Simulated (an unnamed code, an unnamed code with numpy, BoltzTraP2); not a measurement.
# Band extrema and thermoelectric coefficients of Ga2O3, part 2 of 3

Aim: where do the bands of Ga2O3 have their extrema, how heavy are electrons and holes, and what Seebeck coefficient follows?

unnamed code; DFT PBEsol, scalar-relativistic, plane waves, PAW.

So far. Step 2 (A first look on a coarse mesh): The cell starts near rest (0.2 GPa), and the mesh shows a gap of 2.71 eV. Step 4 (Band mesh and path): On this path the gap is indirect, 2.71 eV, with the valence top between Γ and S0 and the conduction bottom at Γ. The least direct gap is 2.96 eV.

### Step 5. Locating the extrema

An extremum need not lie on a mesh point. Small steps around each candidate give slope and curvature, and a Newton step moves towards the true extremum.

The input, input.yaml:

```yaml
crystal:
  lattice:
    - [2.4986991095, 1.4426247701, 4.4835499464]
    - [-2.4986991095, 1.4426247701, 4.4835499464]
    - [0.0, -2.8852490403, 4.4835501073]
  atoms:
    - { symbol: Ga, position: [0.8556751419, 0.8556751419, 0.8556751419] }
    - { symbol: Ga, position: [0.6443248581, 0.6443248581, 0.6443248581] }
    - { symbol: Ga, position: [0.1443248581, 0.1443248581, 0.1443248581] }
    - { symbol: Ga, position: [0.3556751419, 0.3556751419, 0.3556751419] }
    - { symbol: O, position: [0.75, 0.4472028213, 0.0527971787] }
    - { symbol: O, position: [0.4472028213, 0.0527971787, 0.75] }
    - { symbol: O, position: [0.0527971787, 0.75, 0.4472028213] }
    - { symbol: O, position: [0.25, 0.5527971787, 0.9472028213] }
    - { symbol: O, position: [0.9472028213, 0.25, 0.5527971787] }
    - { symbol: O, position: [0.5527971787, 0.9472028213, 0.25] }
kpoints:
  mp_grid: { grid: [6, 6, 6] }
hamiltonian:
  xc: pbesol
scf:
  occupations: { method: gaussian, width: 0.01 }
  n_extra_bands: 16
output:
  eigenvalues: true
  eigenstates:
    kpoints:
      - [0.0, 0.166666667, -0.166666667]
      - [0.025270861, 0.141395806, -0.166666667]
      - [0.01459014, 0.181256807, -0.195846942]
      - [0.045344862, 0.212011529, -0.121321803]
      - [0.028185984, 0.159114257, -0.187300237]
      - [0.00755241, 0.138480683, -0.146033096]
      - [0.049932856, 0.180861129, -0.134603006]
      - [-0.014194462, 0.11673381, -0.198730327]
      - [0.042380446, 0.209047113, -0.155236576]
      - [-0.021746873, 0.144919794, -0.219363898]
      - [-0.025270861, 0.191937527, -0.166666667]
      - [-0.01459014, 0.152076527, -0.137486392]
      - [-0.045344862, 0.121321805, -0.21201153]
      - [-0.028185984, 0.174219077, -0.146033096]
      - [-0.00755241, 0.194852651, -0.187300237]
      - [-0.049932856, 0.152472204, -0.198730327]
      - [0.014194462, 0.216599523, -0.134603006]
      - [-0.042380446, 0.12428622, -0.178096757]
      - [0.021746873, 0.188413539, -0.113969436]
checkpoint:
  read: start.run
  write: ck
  compress: false
  write_wavefunctions: false
  write_every: 100000
```

The run is started by

```bash
dft run input.yaml --threads 4 --pin off --max-ram 10240MiB --backend cpu --events-out ev --progress --plain --runs-dir out
```

Numbers of over 12 decimals in the logs are rounded to 6 here.

The log of the run:

```text
[...]
Crystal: 10 atoms, lattice volume = 96.971 Å³
Basis set: ecut = 420 eV, 1899 PW (Γ)
Bands: 60, of which v1, the nominal top of the filled ones, is band 44 counted from 1 (43 counted from 0)
Symmetry: 12 space group operations
[...]
k-points: 32 of 216
[...]
SCF iter   2: F=-18341.756097 eV  HF=-18341.756097 eV  |F-HF|=9.82e-11  |Δ(HF+E_count)|=   3.54e-8  Δρ=4.30e-7  dr2=8.77e-11  ethr=1.00e-12  ⟨swp⟩=5.2  Hψ=5901  notcnv=0
SCF 1 converged in 2 iterations: F = -18341.756097 eV  dr2 = 8.77e-11
[...]
SCF converged after 2 iterations
Free energy (F): -18341.756097 eV
[...]
Internal energy: -18341.756097 eV  (E = F + TS)
E sigma→0 (E₀):  -18341.756097 eV
Fermi energy:    10.364024 eV
[...]
--- Band table (eV; the first three rows and the last of 32) ---
  k-point 0: bands = [... 40 lower, 8.6914, 8.6914, 8.7534, 8.7534, 11.7183, 15.5985, 15.6845, 17.7898, ... 12 higher]
  k-point 1: bands = [... 40 lower, 8.4734, 8.5572, 8.8205, 8.9316, 12.5739, 15.4988, 16.0528, 17.4254, ... 12 higher]
  k-point 2: bands = [... 40 lower, 8.2739, 8.3529, 8.8120, 8.9494, 14.0576, 15.3736, 16.0341, 16.6471, ... 12 higher]
  k-point 31: bands = [... 40 lower, 8.7071, 8.7071, 8.7071, 8.7071, 14.7796, 14.7796, 16.7663, 16.7663, ... 12 higher]
```

The job ended after 7.5 s (4 threads of Intel Xeon at 2.50GHz (Skylake/Cascade Lake), shared host; peak memory 0.53 GiB; 25 s of CPU time).

### Step 6. Effective masses

Central differences along 13 directions give the curvature at each extremum. Two step lengths are used, which the caption names.

input.yaml, the sections that differ from step 5:

```yaml
output:
  eigenvalues: true
  eigenstates:
    kpoints:
      - [0.0, 0.0, 0.0]
      - [0.003181443, -0.003181443, 0.0]
      - [0.001836807, 0.001836807, -0.003673613]
      - [0.005708633, 0.005708633, 0.005708633]
      - [0.003548438, -0.000950801, -0.002597637]
      - [0.000950801, -0.003548438, 0.002597637]
      - [0.006286233, 0.001786994, 0.004036613]
      - [-0.001786994, -0.006286233, -0.004036613]
      [... 151 more points cut here ...]
# crystal, kpoints, hamiltonian, scf, checkpoint: as in step 5
```

The log of the run:

```text
[...]
Crystal: 10 atoms, lattice volume = 96.971 Å³
Basis set: ecut = 420 eV, 1899 PW (Γ)
Bands: 60, of which v1, the nominal top of the filled ones, is band 44 counted from 1 (43 counted from 0)
Symmetry: 12 space group operations
[...]
k-points: 32 of 216
[...]
SCF iter   2: F=-18341.756097 eV  HF=-18341.756097 eV  |F-HF|=9.82e-11  |Δ(HF+E_count)|=   3.54e-8  Δρ=4.30e-7  dr2=8.77e-11  ethr=1.00e-12  ⟨swp⟩=5.2  Hψ=5901  notcnv=0
SCF 1 converged in 2 iterations: F = -18341.756097 eV  dr2 = 8.77e-11
[...]
SCF converged after 2 iterations
Free energy (F): -18341.756097 eV
[...]
Internal energy: -18341.756097 eV  (E = F + TS)
E sigma→0 (E₀):  -18341.756097 eV
Fermi energy:    10.364024 eV
[...]
--- Band table (eV; the first three rows and the last of 32) ---
  k-point 0: bands = [... 40 lower, 8.6914, 8.6914, 8.7534, 8.7534, 11.7183, 15.5985, 15.6845, 17.7898, ... 12 higher]
  k-point 1: bands = [... 40 lower, 8.4734, 8.5572, 8.8205, 8.9316, 12.5739, 15.4988, 16.0528, 17.4254, ... 12 higher]
  k-point 2: bands = [... 40 lower, 8.2739, 8.3529, 8.8120, 8.9494, 14.0576, 15.3736, 16.0341, 16.6471, ... 12 higher]
  k-point 31: bands = [... 40 lower, 8.7071, 8.7071, 8.7071, 8.7071, 14.7796, 14.7796, 16.7663, 16.7663, ... 12 higher]
```

Run time: 22 s. Hardware: 4 threads; peak memory 0.71 GiB.

Numbers from this step:

- gap: 2.708 eV
- least direct gap at the extrema: 2.965 eV

Principal masses from central differences at 0.008 and 0.03 1/Å; none where several bands meet, where no mass tensor could be fitted or where the gap at the point is too small for a parabola. Band extrema:

| band | point | k1 | k2 | k3 | valleys in the zone | degeneracy | E - E_VBM (eV) | direct gap there (eV) | m1 (m_e) | m2 (m_e) | m3 (m_e) | DOS mass of one valley (m_e) | conductivity mass (m_e) | non-parabolicity (1/eV) |
| --- | --- | --- | --- | --- | --- | --- | --- | --- | --- | --- | --- | --- | --- | --- |
| conduction | Γ | 0 | 0 | 0 | 1 | 1 | 2.708 | 2.965 | 0.224 | 0.224 | 0.225 | 0.224 | 0.224 | - |
| valence | Γ-S_0 0.45 | 0 | 0.1669 | -0.1669 | 6 | 1 | 0 | 4.521 | 0.677 | 2.1 | 3.6 | 1.72 | 1.34 | - |
| valence | F | 0 | -0.5 | -0.5 | 3 | 1 | -0.1463 | 6.604 | 0.576 | 1.62 | 10.6 | 2.15 | 1.23 | - |

Cartesian directions of the cell. Directional masses, by row:

| band | point | branch from the edge | offset from the edge (eV) | m along 100 (m_e) | m along 010 (m_e) | m along 001 (m_e) | m along 110 (m_e) | m along 101 (m_e) | m along 011 (m_e) | m along 111 (m_e) |
| --- | --- | --- | --- | --- | --- | --- | --- | --- | --- | --- |
| conduction | Γ | 1 | 0 | 0.224 | 0.224 | 0.225 | 0.224 | 0.224 | 0.224 | 0.224 |
| valence | Γ-S_0 0.45 | 1 | 0 | 1.03 | 1.55 | 1.63 | 0.918 | 0.79 | 1.11 | 0.701 |
| valence | F | 1 | 0 | 0.89 | 2.26 | 1.17 | 0.731 | 1.64 | 2.34 | 1.25 |
| valence | F | 2 | 0.1072 | 2.51 | 2.04 | 3.87 | 2.72 | 1.49 | 1.75 | 1.46 |

The band alignment (eV, zero at the valence-band maximum):

|  | energy (eV) |
| --- | --- |
| conduction Γ | 2.71 |
| valence Γ-S_0 0.45 | 0.00 |
| valence F | -0.15 |
| valence F | -0.25 |

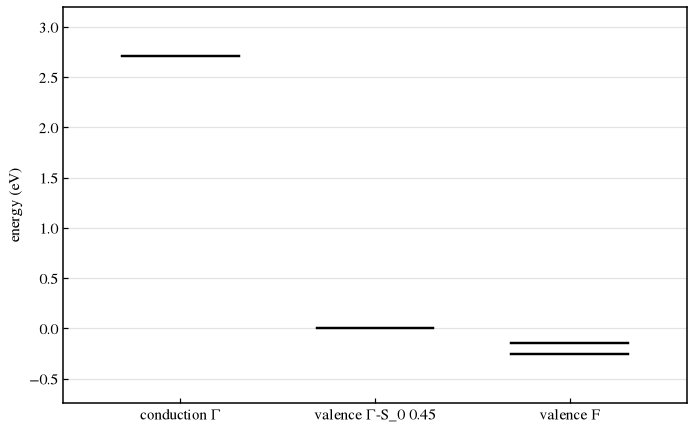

Band alignment.

The refined gap is 2.708 eV, within a few meV of the value on the ground-state mesh.

### Step 7. Transport from the interpolated bands

Boltzmann transport with one relaxation time: doping only moves the chemical potential, and τ drops out of the Seebeck and Hall coefficients.

This step: DFT PBEsol, scalar-relativistic, plane waves, PAW (unnamed code with numpy post-processing).

This step gave:

* hole density-of-states mass at 300 K: 6.97 m_e, all valleys
* electron density-of-states mass at 300 K: 0.225 m_e, all valleys; rough where light
* gap used: 2.708 eV

Rigid bands, constant relaxation time; rows that the mesh does not resolve are left out; y agrees with x. Transport, by row, the first 40 of 45 rows:

| T (K) | doping (cm^-3, + holes) | mu - E_VBM (eV) | S x (uV/K) | S z (uV/K) | sigma/tau x (1/(Ω m s)) | sigma/tau z (1/(Ω m s)) | kappa_e/tau x (W/(m K s)) | kappa_e/tau z (W/(m K s)) | S² sigma/tau x (W/(m K² s)) | S² sigma/tau z (W/(m K² s)) | R_H, B along z (cm³/C) | Lorenz number (1e-8 V²/K²) | conductivity mass (m_e) | minority/majority carriers | mean S with tau ~ 1/DOS (uV/K) |
| --- | --- | --- | --- | --- | --- | --- | --- | --- | --- | --- | --- | --- | --- | --- | --- |
| 300 | -1.00e21 | 3.87 | -9.4 | -7.8 | 6.97e19 | 6.66e19 | 5.03e14 | 4.87e14 | 6.12e9 | 4.09e9 | -0.00621 | 2.42 | 0.41 | 4.50e-66 | -1.3 |
| 300 | -3.00e20 | 3.314 | -16.1 | -16.4 | 2.70e19 | 2.63e19 | 1.97e14 | 1.90e14 | 7.03e9 | 7.10e9 | -0.0208 | 2.42 | 0.316 | 3.30e-56 | -7.2 |
| 300 | -1.00e20 | 3.023 | -34.5 | -33.3 | 1.04e19 | 1.02e19 | 7.41e13 | 7.32e13 | 1.23e10 | 1.13e10 | -0.0624 | 2.38 | 0.273 | 7.40e-51 | -19.4 |
| 300 | -3.00e19 | 2.854 | -70.4 | -69.7 | 3.40e18 | 3.40e18 | 2.30e13 | 2.28e13 | 1.69e10 | 1.65e10 | -0.208 | 2.25 | 0.249 | 1.70e-47 | -40.8 |
| 300 | -3.00e18 | 2.721 | -214.9 | -213.4 | 3.59e17 | 3.65e17 | 2.09e12 | 2.11e12 | 1.66e10 | 1.66e10 | -2.09 | 1.93 | 0.234 | 3.00e-44 | -171.4 |
| 300 | -1.00e18 | 2.686 | -303.8 | -302.2 | 1.20e17 | 1.22e17 | 6.82e11 | 6.87e11 | 1.11e10 | 1.12e10 | -6.26 | 1.88 | 0.233 | 3.40e-43 | -256 |
| 300 | -1.00e17 | 2.624 | -499.4 | -497.9 | 1.21e16 | 1.23e16 | 6.74e10 | 6.80e10 | 3.01e9 | 3.05e9 | -62.6 | 1.85 | 0.232 | 3.80e-41 | -449.2 |
| 300 | 1.00e17 | 0.2181 | 917.4 | 941 | 1.51e15 | 1.55e15 | 6.98e9 | 8.22e9 | 1.27e9 | 1.37e9 | 59.4 | 1.62 | 1.85 | 3.90e-41 | 873.1 |
| 300 | 1.00e18 | 0.1586 | 719 | 742.6 | 1.51e16 | 1.55e16 | 6.98e10 | 8.22e10 | 7.81e9 | 8.54e9 | 5.94 | 1.62 | 1.85 | 3.90e-43 | 674.7 |
| 300 | 3.00e18 | 0.1301 | 624.3 | 647.9 | 4.53e16 | 4.65e16 | 2.09e11 | 2.47e11 | 1.77e10 | 1.95e10 | 1.98 | 1.62 | 1.85 | 4.30e-44 | 580.1 |
| 300 | 1.00e19 | 0.0989 | 520.7 | 544.3 | 1.51e17 | 1.55e17 | 6.98e11 | 8.23e11 | 4.09e10 | 4.59e10 | 0.594 | 1.62 | 1.85 | 3.90e-45 | 476.6 |
| 300 | 3.00e19 | 0.0701 | 426.5 | 450 | 4.51e17 | 4.64e17 | 2.09e12 | 2.47e12 | 8.20e10 | 9.40e10 | 0.198 | 1.63 | 1.86 | 4.20e-46 | 382.6 |
| 300 | 1.00e20 | 0.0377 | 324.2 | 347.4 | 1.48e18 | 1.54e18 | 6.97e12 | 8.26e12 | 1.56e11 | 1.86e11 | 0.0595 | 1.64 | 1.87 | 3.60e-47 | 281.1 |
| 300 | 3.00e20 | 0.0057 | 233.5 | 255.9 | 4.30e18 | 4.60e18 | 2.08e13 | 2.50e13 | 2.34e11 | 3.01e11 | 0.0199 | 1.69 | 1.92 | 3.50e-48 | 192.8 |
| 300 | 1.00e21 | -0.0374 | 142.1 | 161.8 | 1.29e19 | 1.49e19 | 6.86e13 | 8.64e13 | 2.60e11 | 3.89e11 | 0.00587 | 1.84 | 2.08 | 2.00e-49 | 107.2 |
| 600 | -3.00e20 | 3.309 | -35.1 | -34.7 | 2.68e19 | 2.61e19 | 3.84e14 | 3.73e14 | 3.30e10 | 3.14e10 | -0.0208 | 2.38 | 0.318 | 7.90e-28 | -14.3 |
| 600 | -1.00e20 | 3.016 | -67 | -66.2 | 1.03e19 | 1.01e19 | 1.39e14 | 1.37e14 | 4.60e10 | 4.42e10 | -0.0626 | 2.26 | 0.276 | 6.80e-25 | -38.5 |
| 600 | -3.00e19 | 2.838 | -128.1 | -126.9 | 3.32e18 | 3.30e18 | 4.12e13 | 4.08e13 | 5.45e10 | 5.31e10 | -0.208 | 2.06 | 0.255 | 7.00e-23 | -86.2 |
| 600 | -1.00e19 | 2.742 | -205.3 | -203.8 | 1.14e18 | 1.14e18 | 1.33e13 | 1.32e13 | 4.81e10 | 4.74e10 | -0.625 | 1.93 | 0.247 | 1.40e-21 | -156.8 |
| 600 | -3.00e18 | 2.665 | -301.9 | -300.3 | 3.46e17 | 3.48e17 | 3.90e12 | 3.88e12 | 3.16e10 | 3.13e10 | -2.08 | 1.87 | 0.244 | 2.00e-20 | -250.7 |
| 600 | -1.00e18 | 2.604 | -394.5 | -392.8 | 1.16e17 | 1.16e17 | 1.29e12 | 1.29e12 | 1.80e10 | 1.80e10 | -6.25 | 1.85 | 0.243 | 2.00e-19 | -342.2 |
| 600 | -1.00e17 | 2.483 | -591.9 | -590.3 | 1.16e16 | 1.17e16 | 1.29e11 | 1.28e11 | 4.06e9 | 4.06e9 | -62.6 | 1.84 | 0.243 | 2.00e-17 | -539.1 |
| 600 | 1.00e17 | 0.4961 | 1013 | 1038 | 1.07e15 | 1.34e15 | 1.03e10 | 1.40e10 | 1.10e9 | 1.45e9 | 55.6 | 1.66 | 2.42 | 2.10e-17 | 961.4 |
| 600 | 1.00e18 | 0.377 | 814.8 | 839.5 | 1.07e16 | 1.34e16 | 1.03e11 | 1.40e11 | 7.13e9 | 9.48e9 | 5.56 | 1.66 | 2.42 | 2.10e-19 | 763 |
| 600 | 3.00e18 | 0.3202 | 720.1 | 744.8 | 3.22e16 | 4.03e16 | 3.10e11 | 4.21e11 | 1.67e10 | 2.24e10 | 1.85 | 1.66 | 2.42 | 2.30e-20 | 668.4 |
| 600 | 1.00e19 | 0.2579 | 616.4 | 641.1 | 1.07e17 | 1.34e17 | 1.03e12 | 1.40e12 | 4.08e10 | 5.53e10 | 0.555 | 1.66 | 2.42 | 2.10e-21 | 564.7 |
| 600 | 3.00e19 | 0.2008 | 521.9 | 546.6 | 3.22e17 | 4.03e17 | 3.10e12 | 4.21e12 | 8.76e10 | 1.20e11 | 0.185 | 1.66 | 2.42 | 2.30e-22 | 470.2 |
| 600 | 1.00e20 | 0.1378 | 418.8 | 443.4 | 1.06e18 | 1.34e18 | 1.03e13 | 1.40e13 | 1.87e11 | 2.64e11 | 0.0552 | 1.66 | 2.44 | 2.00e-23 | 367 |
| 600 | 3.00e20 | 0.0788 | 325.9 | 350.1 | 3.14e18 | 4.00e18 | 3.08e13 | 4.21e13 | 3.34e11 | 4.90e11 | 0.0181 | 1.68 | 2.47 | 2.10e-24 | 274 |
| 600 | 1.00e21 | 0.0092 | 228.3 | 251.3 | 9.91e18 | 1.30e19 | 1.02e14 | 1.39e14 | 5.16e11 | 8.23e11 | 0.00516 | 1.74 | 2.57 | 1.70e-25 | 175.5 |
| 900 | -3.00e20 | 3.301 | -52.5 | -51.9 | 2.66e19 | 2.58e19 | 5.54e14 | 5.37e14 | 7.33e10 | 6.96e10 | -0.0209 | 2.31 | 0.321 | 3.30e-18 | -22.7 |
| 900 | -1.00e20 | 3.002 | -96.9 | -96 | 1.01e19 | 9.89e18 | 1.95e14 | 1.91e14 | 9.47e10 | 9.11e10 | -0.0627 | 2.15 | 0.281 | 4.70e-16 | -58.5 |
| 900 | -3.00e19 | 2.811 | -171.7 | -170.3 | 3.23e18 | 3.20e18 | 5.74e13 | 5.66e13 | 9.52e10 | 9.28e10 | -0.209 | 1.97 | 0.263 | 1.80e-14 | -123.6 |
| 900 | -1.00e19 | 2.694 | -255.8 | -254.3 | 1.10e18 | 1.10e18 | 1.88e13 | 1.85e13 | 7.21e10 | 7.09e10 | -0.627 | 1.89 | 0.256 | 2.50e-13 | -203.3 |
| 900 | -3.00e18 | 2.589 | -355.5 | -353.9 | 3.34e17 | 3.33e17 | 5.57e12 | 5.51e12 | 4.22e10 | 4.16e10 | -2.09 | 1.85 | 0.254 | 3.20e-12 | -301.3 |
| 900 | -1.00e18 | 2.5 | -449 | -447.3 | 1.12e17 | 1.11e17 | 1.85e12 | 1.83e12 | 2.25e10 | 2.23e10 | -6.27 | 1.84 | 0.253 | 3.00e-11 | -394.2 |
| 900 | -1.00e17 | 2.32 | -646.9 | -645.2 | 1.12e16 | 1.11e16 | 1.85e11 | 1.83e11 | 4.67e9 | 4.64e9 | -62.7 | 1.83 | 0.253 | 3.10e-9 | -591.9 |
| 900 | 1.00e17 | 0.8004 | 1076 | 1091 | 8.32e14 | 1.15e15 | 1.19e10 | 1.49e10 | 9.63e8 | 1.37e9 | 49.9 | 1.53 | 3 | 3.10e-9 | 1018 |
| 900 | 1.00e18 | 0.6219 | 877.1 | 893 | 8.32e15 | 1.15e16 | 1.19e11 | 1.49e11 | 6.40e9 | 9.18e9 | 4.99 | 1.53 | 3 | 3.10e-11 | 819.3 |
| 900 | 3.00e18 | 0.5366 | 782.5 | 798.4 | 2.50e16 | 3.45e16 | 3.57e11 | 4.46e11 | 1.53e10 | 2.20e10 | 1.66 | 1.53 | 3 | 3.50e-12 | 724.6 |

Mean of the diagonal. Seebeck coefficient against p-type doping:

| p-type doping (cm^-3) | 300 K (μV/K) | 600 K (μV/K) | 900 K (μV/K) |
| --- | --- | --- | --- |
| 1.0e17 | 925 | 1021 | 1081 |
| 1.0e18 | 727 | 823 | 882 |
| 3.0e18 | 632 | 728 | 788 |
| 1.0e19 | 529 | 625 | 684 |
| 3.0e19 | 434 | 530 | 590 |
| 1.0e20 | 332 | 427 | 486 |
| 3.0e20 | 241 | 334 | 392 |
| 1.0e21 | 149 | 236 | 292 |

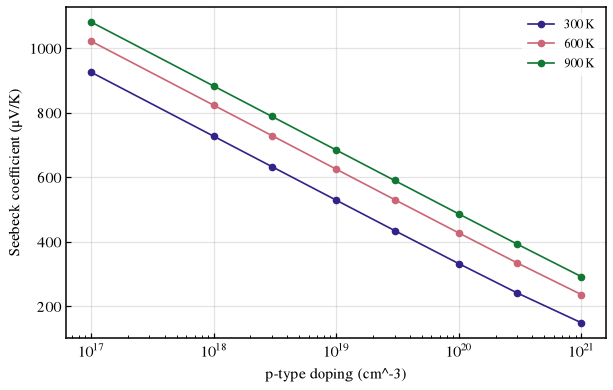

Seebeck coefficient, plotted against p-type doping.

The density of states has structure finer than the step of the table below, so its rows give means over 0.5 eV, whole bins alone (the curve runs from -1.5 to 4.2 eV). Peaks (eV: height): -1.36: 9.08, -1.16: 9.65, -0.58: 13.1, -0.34: 15.8.

Density of states against energy, zero at the valence-band maximum; means over each step:

| energy (eV) | density of states (states/eV/cell) |
| --- | --- |
| -1.0 | 8.00 |
| -0.5 | 12.6 |
| 0.0 | 3.00 |
| 0.5 | 0 |
| 1.0 | 0 |
| 1.5 | 0 |
| 2.0 | 0 |
| 2.5 | 7.5e-4 |
| 3.0 | 0.0470 |
| 3.5 | 0.109 |

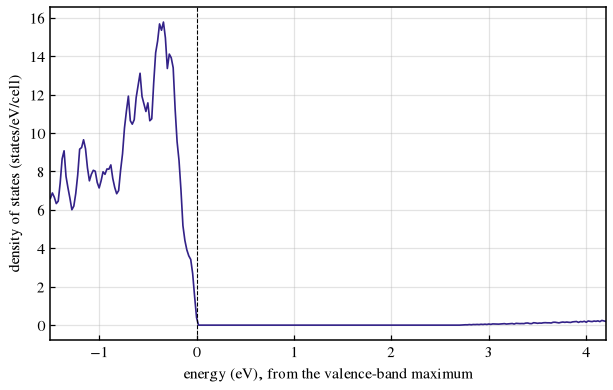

Density of states against energy.

Settings: bands on 12×12×12 points, 1094 star functions (5 a point), sums on 70×70×70; no shift of the gap.

The thermal density-of-states mass of electrons, 0.23 mₑ, agrees with 0.22 mₑ from the curvature and the valley count.

[end of part 2 of 3]

[Launcher and loader lines and one remark on files are left out of these logs.]

[Logs are printed without paths, hosts, clocks, repeated set-up lines and the standing remarks that a program may print on its own settings, such as how far it seeks lower states.]

[Hosts, paths, dates, database ids (printed as entryN), source tags and the programs' standing remarks are cut or masked in the printed files.]
